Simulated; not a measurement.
# Ni_Al in Al2O3 (R-3c): charge-transition levels and formation energies

Aim: at which Fermi levels does Ni_Al in Al2O3 (R-3c) change its charge? The model is a cell of 80 host atoms with 1 Al taken out and 1 Ni put in.

Method: place-levels on PBEsol runs: charge-transition levels and formation energies with image-charge correction and potential alignment at the atomic sites; PAW set soft_1.

**Measured values to reproduce.**

For Al2O3, alpha (corundum) (high-purity reference sample), “Multi-petahertz electron interference in Cr:Al2O3 solid-state material” (2018, pmc:5906618) quotes earlier work: band gap (optical band gap of host from absorption) 8.7 eV [literature value quoted for a high-purity sample; optical absorption edge, temperature …].

Report form: the programs' logs are mostly left out.

## Step 1: Set-up

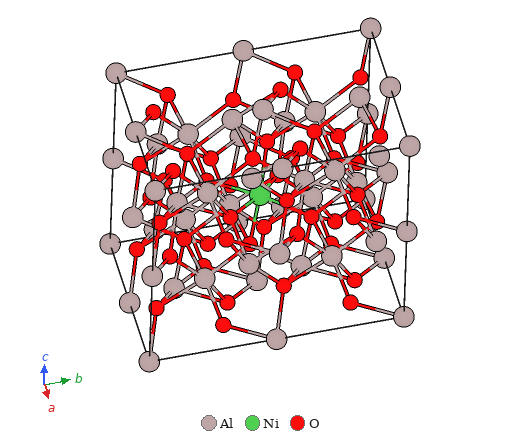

The starting structure, seen slightly off an axis (aluminium light grey, nickel green, oxygen red). Bonds to atoms that aren't drawn are left out. Some periodic images of atoms are drawn too.

The cell holds 80 atoms: 31 Al, 1 Ni and 48 O. Its edges and angles: a = 10.278 Å, b = 10.278 Å, c = 10.278 Å, α = 55.3°, β = 55.3°, γ = 55.3°. It derives from Al2O3 (space group R-3c). Nearest the centre at fractional (0.426, 0.426, 0.426): Ni2 at 0.00 Å, O49 at 1.86 Å, O20 at 1.86 Å, O26 at 1.86 Å, O47 at 1.97 Å, O25 at 1.97 Å, O18 at 1.97 Å, Al1 at 2.66 Å.

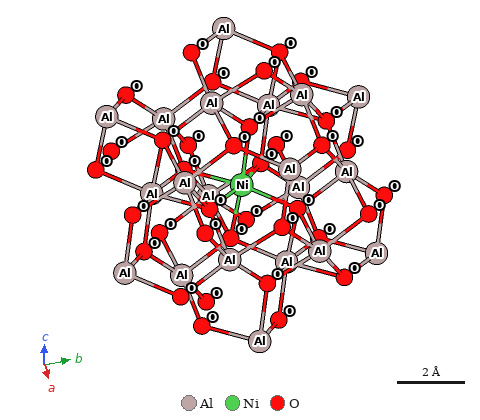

The atoms within 5 Å of the centre.

The host's dielectric constants go in as inputs: (3.29, 3.29, 3.26) for the electrons alone, (9.66, 9.66, 11.75) with the ions, from a response run on this crystal (DFPT, PBEsol) at that run's own cell.

The cell's shortest repeat is 9.5 Å.

## Step 2: The runs of each charge state

A transition level is the Fermi level at which two charge states cost the same, so each charge needs its own total energy, at its own relaxed structure.

Random displacements of about 0.05 Å break the site symmetry at the start, so that the relaxation can reach a distorted minimum if there is one. Forces are taken at one point at (¼, ¼, ¼). The cell holds 2 electrons more than the neutral one, with a uniform background that keeps it neutral on the whole. The electron count is odd, so at least one spin is unpaired; this run locks the moment at 1 μB.

The sampling was tested on the host first: at the k-points planned (1x1x1 shifted 0.25 0.25 0.25) its energy lies 0.004 eV an atom from the dense-mesh value, under the bound of 0.02 eV set for this test; that bounds the host's error, not the defect's.

One state's input; the others differ in charge, spin, start and seed, and in occupations where the table says so.

Input file qm2_M1.relax/input.yaml:

```yaml
crystal:
  lattice:
    - [4.77330533, 2.75586912, 8.67524507]
    - [-4.77330533, 2.75586912, 8.67524507]
    - [0.0, -5.51173823, 8.67524507]
  atoms:
    - { symbol: Al, position: [0.3239766, 0.3239766, 0.3239766] }
    - { symbol: Ni, position: [0.4260234, 0.4260234, 0.4260234], spin: 1.0 }
[... 8 atom lines left out ...]
    - { symbol: Al, position: [0.3239766, 0.3239766, 0.8239766] }
[... 4 atom lines left out ...]
    - { symbol: O, position: [0.47208415, 0.125, 0.77791585] }
[... 1 atom line left out ...]
    - { symbol: O, position: [0.375, 0.22208415, 0.52791585] }
[... 1 atom line left out ...]
    - { symbol: O, position: [0.27791585, 0.47208415, 0.625] }
    - { symbol: Al, position: [0.3239766, 0.8239766, 0.3239766] }
[... 3 atom lines left out ...]
    - { symbol: O, position: [0.22208415, 0.52791585, 0.375] }
    - { symbol: O, position: [0.47208415, 0.625, 0.27791585] }
[... 2 atom lines left out ...]
    - { symbol: O, position: [0.125, 0.77791585, 0.47208415] }
[... 3 atom lines left out ...]
    - { symbol: Al, position: [0.0739766, 0.5739766, 0.5739766] }
[... 4 atom lines left out ...]
    - { symbol: O, position: [0.375, 0.72208415, 0.52791585] }
[... 2 atom lines left out ...]
    - { symbol: Al, position: [0.8239766, 0.3239766, 0.3239766] }
[... 5 atom lines left out ...]
    - { symbol: O, position: [0.52791585, 0.375, 0.22208415] }
[... 1 atom line left out ...]
    - { symbol: O, position: [0.625, 0.27791585, 0.47208415] }
    - { symbol: O, position: [0.77791585, 0.47208415, 0.125] }
[... 2 atom lines left out ...]
    - { symbol: Al, position: [0.5739766, 0.0739766, 0.5739766] }
[... 3 atom lines left out ...]
    - { symbol: O, position: [0.52791585, 0.375, 0.72208415] }
[... 5 atom lines left out ...]
    - { symbol: Al, position: [0.5739766, 0.5739766, 0.0739766] }
[... 1 atom line left out ...]
    - { symbol: O, position: [0.72208415, 0.52791585, 0.375] }
[... 14 atom lines left out ...]
    - { symbol: O, position: [0.77791585, 0.97208415, 0.625] }
  host:
    repeats: [2, 2, 2]
    atoms:
      - { symbol: Al, position: [0.6479532, 0.6479532, 0.6479532] }
      - { symbol: Al, position: [0.8520468, 0.8520468, 0.8520468] }
      # ... 8 more atoms of the perfect host
total_charge: -2
basis:
  ecutwfc: 420
  xc_grid: 2
hamiltonian:
  xc: pbesol
  pseudopotentials: { kind: paw, paw: { folder: soft_1 }, xc_functional: pbe }
kpoints:
  mp_grid: { grid: [1, 1, 1], shift: [0.25, 0.25, 0.25] }
magnetization:
  spin_polarized: true
  initial_magnetization: 1
  spin_locking: { lock_magnetization: hard }
scf:
  occupations: { method: fixed }
  max_iter: 80
output:
  forces: true
  charged_corrections:
    epsilon: [3.29, 3.29, 3.26]
    static_epsilon: [9.66, 9.66, 11.75]
    defect_position: [0.426023, 0.426023, 0.426023]
relax:
  f_tol: 0.02
  max_steps: 80
  random_displacement: { amplitude: 0.05, seed: 1788 }
checkpoint:
  write: "../qm2_M1.relax.run"
  compress: false
  write_wavefunctions: true
  write_every: 100000
```

Run with:

```sh
$ dft run input.yaml --threads 4 --pin off --max-ram 15073MiB --backend cpu --events-out ev --progress --plain --runs-dir out
```

Defect states can disperse in a cell of this size, so the energy is taken again at a 2×2×2 shifted mesh, on the relaxed structure.

The run of this state that the levels use, under PBEsol:

Input file qm2_M1.point/input.yaml:

```yaml
crystal:
  checkpoint: "../qm2_M1.relax.run"
  host: checkpoint
total_charge: -2
basis:
  ecutwfc: 420
  xc_grid: 2
hamiltonian:
  xc: pbesol
  pseudopotentials: { kind: paw, paw: { folder: soft_1 }, xc_functional: pbe }
kpoints:
  mp_grid: { grid: [2, 2, 2], shift: [0.5, 0.5, 0.5] }
magnetization:
  spin_polarized: true
  initial_magnetization: 1
  spin_locking: { lock_magnetization: hard }
scf:
  occupations: { method: fermi_dirac, width: 0.01 }
  max_iter: 80
output:
  forces: true
  eigenvalues: true
  charged_corrections:
    epsilon: [3.29, 3.29, 3.26]
    static_epsilon: [9.66, 9.66, 11.75]
    defect_position: [0.426023, 0.426023, 0.426023]
  eigenstates: { localisation: true }
  populations: true
  efg: {}
checkpoint:
  read: "../qm2_M1.relax.run"
  write: "../qm2_M1.point.run"
  compress: false
  write_wavefunctions: false
  write_every: 100000
```

Relaxations under PBEsol at one point at (¼, ¼, ¼); times on 4 threads of Arm Neoverse V1, shared host:

| charge | moment (μB) | occupations | outcome | steps | largest displacement against the far atoms (Å) | time |
| --- | --- | --- | --- | --- | --- | --- |
| −2 | 1 | fixed | converged | 11 | 0.33 | 7.5 min |
| −1 | 0 | fixed | converged | 6 | 0.12 | 2 min |
| −1 | 2 | fixed | converged | 5 | 0.12 | 1.9 min |
| 0 | 1 | fixed | converged | 9 | 0.08 | 3.5 min |
| 0 | 3 | fixed | converged | 5 | 0.07 | 2.1 min |
| +1 | 0 | fixed | converged | 5 | 0.11 | 63 s |
| +1 | 4 | fixed | converged | 11 | 0.06 | 5.1 min |
| +1 | 2 | fixed | converged | 12 | 0.07 | 5.8 min |

Single points under PBEsol at a 2×2×2 shifted mesh; times on 4 threads of Arm Neoverse V1, shared host:

| charge | moment (μB) | occupations | outcome | time |
| --- | --- | --- | --- | --- |
| −2 | 1 | fermi-dirac | converged | 3.1 min |
| −1 | 0 | fermi-dirac | converged | 1.8 min |
| −1 | 2 | fermi-dirac | converged | 2.8 min |
| 0 | 1 | fermi-dirac | converged | 2.7 min |
| 0 | 3 | fermi-dirac | converged | 2.8 min |
| +1 | 0 | fermi-dirac | converged | 71 s |
| +1 | 4 | fermi-dirac | converged | 4.1 min |
| +1 | 2 | fermi-dirac | converged | 3 min |

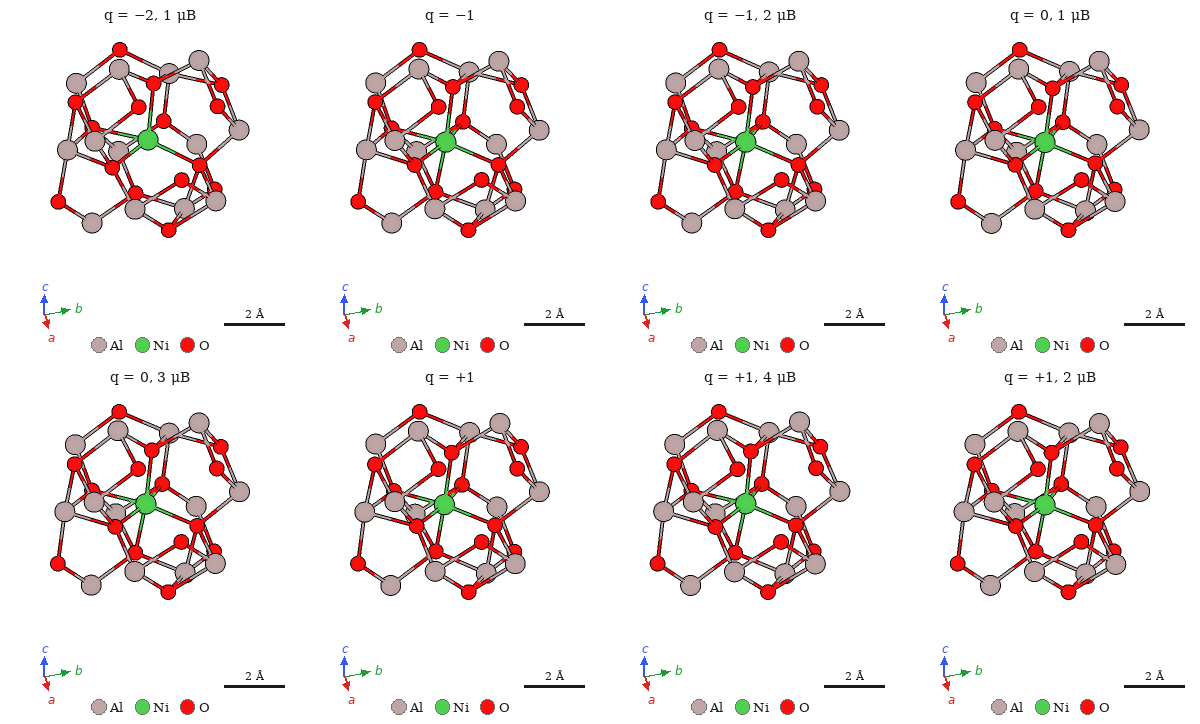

The structures near the centre after relaxation with PBEsol, by charge.

Distances (Å) from Ni2 to the nearest atoms after relaxation with PBEsol:

| charge | moment (μB) | 1. | 2. | 3. | 4. | 5. | 6. |
| --- | --- | --- | --- | --- | --- | --- | --- |
| −2 | 1 | O 1.94 | O 1.95 | O 1.96 | O 2.24 | O 2.40 | O 2.40 |
| −1 | 0 | O 1.97 | O 1.97 | O 1.97 | O 2.08 | O 2.08 | O 2.08 |
| −1 | 2 | O 1.97 | O 1.97 | O 1.97 | O 2.07 | O 2.07 | O 2.07 |
| 0 | 1 | O 1.87 | O 1.90 | O 1.95 | O 1.96 | O 2.00 | O 2.01 |
| 0 | 3 | O 1.90 | O 1.90 | O 1.90 | O 2.06 | O 2.06 | O 2.06 |
| +1 | 0 | O 1.89 | O 1.89 | O 1.89 | O 1.90 | O 1.90 | O 1.90 |
| +1 | 4 | O 1.85 | O 1.86 | O 1.88 | O 2.06 | O 2.07 | O 2.07 |
| +1 | 2 | O 1.87 | O 1.88 | O 1.91 | O 1.91 | O 1.99 | O 2.01 |

## Step 3: Levels against the band edges, PBEsol

A charged cell interacts with its images and the background, and its potential has another zero than the host's. place-levels removes the first by a point-charge model, screened by the static dielectric constant since the ions have relaxed around the charge, and the second by comparing potentials at atoms far from the defect.

The host is a run of the defect-free crystal in the same cutoffs, grids and k-points, so that basis and sampling errors cancel in part in the differences. The host is run in a cell of 10 atoms on a matching mesh. Its band edges are searched through the zone by a band path, so the gap is smaller than, or equal to, that on the mesh. Chemical potentials are energies per atom of Al (fcc) and Ni (fcc), run with the same functional and cutoff.

Input file levels.point.yaml:

```yaml
host:
  run: host.point.run
states: [qm2_M1.point.run, qm1.point.run, qm1_M2.point.run, q0_M1.point.run, q0_M3.point.run, qp1.point.run, qp1_M4.point.run, qp1_M2.point.run]
geometry_from:
  qm2_M1.point.run: qm2_M1.relax.run
  qm1.point.run: qm1.relax.run
  qm1_M2.point.run: qm1_M2.relax.run
  q0_M1.point.run: q0_M1.relax.run
  q0_M3.point.run: q0_M3.relax.run
  qp1.point.run: qp1.relax.run
  qp1_M4.point.run: qp1_M4.relax.run
  qp1_M2.point.run: qp1_M2.relax.run
  host.point.run: host.relax.run
chemical_potentials:
  Al:
    energy: -524.554572
    dataset: <sha256 of the dataset>
  Ni:
    energy: -5804.977605
    dataset: "<sha256 of the dataset>"
epsilon: [3.29, 3.29, 3.26]
static_epsilon: [9.66, 9.66, 11.75]
vertical:
  - { from: qm2_M1.point.run, to: qm2_M1.point_neutral.run }
  - { from: qm1.point.run, to: qm1.point_neutral.run }
  - { from: qm1_M2.point.run, to: qm1_M2.point_neutral.run }
  - { from: qp1.point.run, to: qp1.point_neutral.run }
  - { from: qp1_M4.point.run, to: qp1_M4.point_neutral.run }
  - { from: qp1_M2.point.run, to: qp1_M2.point_neutral.run }
```

Run with:

```sh
$ dft place-levels levels.point.yaml -- --threads 4 --pin off --max-ram 15073MiB
```

Elapsed: 1.1 s, on 4 threads of Arm Neoverse V1, shared host.

Levels between the charges placed, in eV above the valence top:

|  | gap (eV) | (+1/0) | (0/−1) | (−1/−2) |
| --- | --- | --- | --- | --- |
| PBEsol | 6.04 | 1.36 | 2.15 | 5.57 |

Corrections by state:

| charge | moment (μB) | image terms and alignment (eV) | band filling (eV) | ε used | over the lowest of its charge, as the program ranks them, band filling apart (eV) |
| --- | --- | --- | --- | --- | --- |
| +1 | 0.0 | 0.321 | - | principal values (9.66, 9.66, 11.75) | 0.000 |
| 0 | 1.0 | 0.000 | - | - | 0.000 |
| −1 | 2.0 | 0.126 | - | principal values (9.66, 9.66, 11.75) | 0.000 |
| −2 | 1.0 | 0.746 | - | principal values (9.66, 9.66, 11.75) | 0.000 |
| +1 | 2.0 | 0.307 | - | principal values (9.66, 9.66, 11.75) | 1.224 |
| +1 | 4.0 | 0.297 | - | principal values (9.66, 9.66, 11.75) | 2.030 |
| 0 | 3.0 | 0.000 | - | - | 0.718 |
| −1 | 0.0 | 0.132 | - | principal values (9.66, 9.66, 11.75) | 1.039 |

The charged structures listed were also run neutral, and place-levels reads from each pair, by the potential or the spins, how wide the charge is by which they differ; that can be the carrier of either run.

| charge | rms radius (Å) | spread where it is widest against the cell (Å) | wide from (Å) | reading |
| --- | --- | --- | --- | --- |
| +1 | 2.3 | 1.31 | 1.36 | narrow |
| −1 | 2.3 | 1.33 | 1.36 | narrow |
| −2 | 2.2 | 1.32 | 1.36 | narrow |

The neutral runs of these pairs need not share the spin of the lowest neutral state, and very wide values only mean spread over the cell.

From the program's caveats on the states, each cut to its opening words:

- charge −2 (1 μB): it parts from the run that its charge is read beside by 2 carriers, of which the mean alone is read, by its potential at epsilon [3.29, 3.29, 3.26], taken for [...]
- charge −2 (1 μB): its displacements don't fall off away from the defect: farther atoms stand 0.014 Å off the host's places
- charge +1 (2 μB), +1 (4 μB): it parts from the run at its places by a charge that spreads by about 1.5 Å along one vector (1.4 Å or more is wide), by its potential at epsilon [3.29, 3.29, [...]
- charge +1 (2 μB): its moments are held at its close (magnetization.spin_locking), by a field of 0.391 eV a Bohr magneton, and its energy and levels are of the state that this [...]
- charge +1 (4 μB): its moments are held at its close (magnetization.spin_locking), by a field of 0.255 eV a Bohr magneton, and its energy and levels are of the state that this [...]
- charge 0 (3 μB): its moments are held at its close (magnetization.spin_locking), by a field of 0.152 eV a Bohr magneton, and its energy and levels are of the state that this [...]

The host's formation energy from the elements is -3.093 eV per atom; it sets how far the chemical potentials can move.

Limit set by the element alone; other compounds of these elements are not counted. Chemical potentials from the elements' reference states: Al 0.00 eV, O -5.15 eV, Ni 0.00 eV. Formation energies (Al-rich), with the Fermi level at the valence top and at the conduction bottom (gap 6.04 eV):

| charge | at valence top (eV) | at conduction bottom (eV) | correction included (eV) |
| --- | --- | --- | --- |
| +1 | 4.96 | 11.00 | 0.32 |
| 0 | 6.32 | 6.32 | 0.00 |
| −1 | 8.47 | 2.43 | 0.13 |
| −2 | 14.03 | 1.96 | 0.75 |

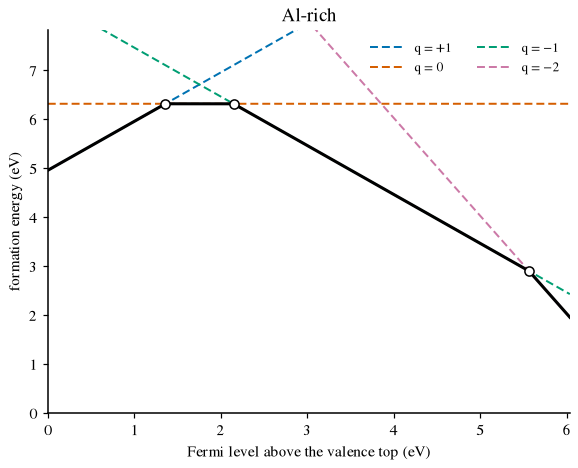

Formation energy against Fermi level; the thick line follows the lowest charge state and circles mark the transition levels.

Limit set by the element alone; other compounds of these elements are not counted. Chemical potentials from the elements' reference states: O 0.00 eV, Al -7.73 eV, Ni 0.00 eV. Formation energies (O-rich), with the Fermi level at the valence top and at the conduction bottom (gap 6.04 eV):

| charge | at valence top (eV) | at conduction bottom (eV) | correction included (eV) |
| --- | --- | --- | --- |
| +1 | -2.77 | 3.26 | 0.32 |
| 0 | -1.41 | -1.41 | 0.00 |
| −1 | 0.73 | -5.30 | 0.13 |
| −2 | 6.30 | -5.78 | 0.75 |

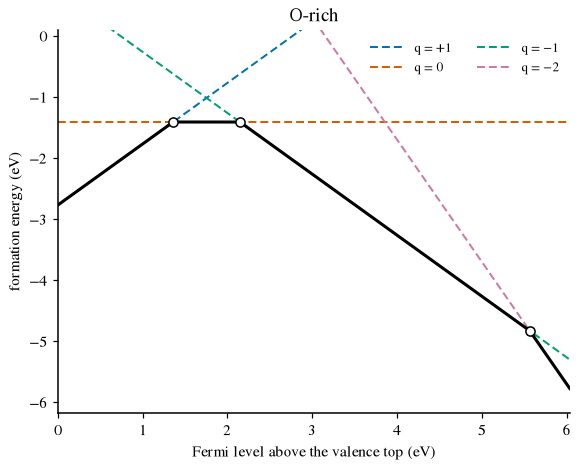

Formation energy against Fermi level; the thick line follows the lowest charge state and circles mark the transition levels.

## Step 4: Effect of the sampling

The relaxations' own energies give the levels at their sampling, for comparison.

Input file levels.relax_mesh.yaml:

```yaml
host:
  run: host.relax.run
states: [qm2_M1.relax.run, qm1.relax.run, qm1_M2.relax.run, q0_M1.relax.run, q0_M3.relax.run, qp1.relax.run, qp1_M4.relax.run, qp1_M2.relax.run]
chemical_potentials:
  Al:
    energy: -524.554572
    dataset: <sha256 of the dataset>
  Ni:
    energy: -5804.977605
    dataset: "<sha256 of the dataset>"
```

Run with:

```sh
$ dft place-levels levels.relax_mesh.yaml -- --threads 4 --pin off --max-ram 15073MiB
```

It took 0.28 s on 4 threads.

Levels between neighbouring charges, in eV above the valence top:

|  | gap (eV) | (+1/0) | (0/−1) | (−1/−2) |
| --- | --- | --- | --- | --- |
| one point at (¼, ¼, ¼) | 6.04 | 1.37 | 2.16 | 5.56 |
| a 2×2×2 shifted mesh | 6.04 | 1.36 | 2.15 | 5.57 |

Going from one point at (¼, ¼, ¼) to a 2×2×2 shifted mesh moves the levels that carry no band-filling term by up to 0.01 eV and formation energies against the elements by up to 0.03 eV.

## Step 5: Summary of results

```json
{
 "gap of the host": "6.04 eV (PBEsol)",
 "level (plus 1/0)": "1.36 eV above the valence top",
 "level (0/minus 1)": "2.15 eV above the valence top",
 "level (minus 1/minus 2)": "5.57 eV above the valence top",
 "lowest of the charges placed, just above the valence top (0.02 eV)": "+1",
 "lowest of the charges placed, just below the conduction bottom (0.02 eV)": "−2",
 "lowest formation energy at mid-gap of the charges run, Al-rich": "5.45 eV",
 "lowest formation energy at mid-gap of the charges run, O-rich": "-2.28 eV"
}
```

**Reading.** Of the charges placed (−2, −1, 0 and +1), the lowest changes at 1.36 eV (+1/0), 2.15 eV (0/−1) and 5.57 eV (−1/−2) above the valence top, in a gap of 6.04 eV. (−1/−2) lies nearer to a band edge than the share of the finite-size correction in it (0.62 eV), and that correction holds for a localised charge alone. Charges above +1 and below −2 were not placed, so these runs say nothing of levels that involve them. States placed: +1 at 0 μB, 2 μB and 4 μB; 0 at 1 μB and 3 μB; −1 at 2 μB and 0 μB; −2 at 1 μB. Other spin states or structures, where not listed, weren't placed. Ni is taken at its element; compounds, which aren't counted here, bound the chemical potentials and would shift these formation energies. The lowest formation energy (O-rich) is negative across the gap, so the defect would form by itself: these chemical potentials lie beyond what competing compounds allow, or the host is unstable against it. Going from one point at (¼, ¼, ¼) to a 2×2×2 shifted mesh moves the levels that carry no band-filling term by up to 0.01 eV and formation energies against the elements by up to 0.03 eV. What this leaves open: PBEsol makes the gap too small and tends to spread out bound carriers; where a gas molecule sets a chemical potential or the host's formation energy, its binding is uncorrected; force components of up to 0.15 eV/Å remain in a run at the final settings.

Comparison with the measured values:

| quantity | measured | PBEsol |
| --- | --- | --- |
| band gap (least gap of the host; the measured gap is an optical one, which needn't be the least gap) (eV) | 8.7 | 6.04 (-2.66 eV) |

Measured values from pmc:5906618 (2018).

Verdict: The band gap is off by -2.66 eV: a clear miss. Local and semilocal functionals usually give gaps below the measured ones. An optical gap can lie under the band gap by the exciton's binding. Zero-point and thermal motion shift the measured gap.

[Logs are printed without paths, hosts, clocks, repeated set-up lines and the standing remarks that a program may print on its own settings, such as how far it seeks lower states.]

[Hosts, paths, dates, database ids (printed as entryN), source tags and the programs' standing remarks are cut or masked in the printed files.]

[Where a table of states has a column of steps, it counts the stored structures, which are thinned; the runs took as many ionic steps or more.]

[A defect's name tells the site on which it was built; relaxed atoms can leave that site.]

[For some hosts the program warned that the k-mesh of the response run may be too coarse for force constants and the static dielectric constant; such warnings are not shown here.]
